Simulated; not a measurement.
# Phonons of BePd

BePd, cubic, space group Pm3̄m (No. 221), with a = 2.797 Å. The phonons were computed with PBEsol by density-functional perturbation theory on 4 × 4 × 4 wavevectors (a plane-wave cutoff of 420 eV and 16 × 16 × 16 k-points), at the computed lattice constants. The density of states beside it is slightly smoothed.

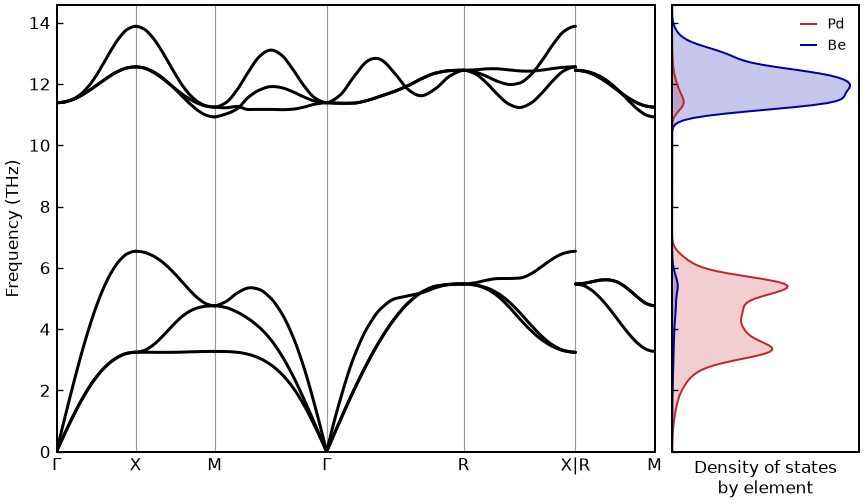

**How many atoms does the primitive cell hold, judging by the number of branches?** Two: there are 6 branches, three for each atom.

**What is the highest frequency on the path, in THz and in meV?** 13.88 THz, which is 57.4 meV.

**What do the slopes of the acoustic branches at Γ tell?** The slopes of the acoustic branches next to Γ give speeds of sound towards X of 3.2 km/s for the two transverse waves and 5.9 km/s for the longitudinal one.

**Which of the acoustic branches coincide along a line from Γ?** Along Γ–X, for example, the two lowest branches coincide: they are the transverse acoustic pair, which reaches 3.24 THz at X.

Pd has most of the kinetic energy under the gap (about 95 %), Be over it (about 95 %).

Cost of the run (DFPT phonons, PBEsol, BePd, 2 atoms, k-mesh 16×16×16, cutoff 420 eV, q-mesh 4×4×4): 3.2 min of wall time on 4 threads of Intel Xeon Platinum 8375C at 2.90GHz (Ice Lake), shared host.
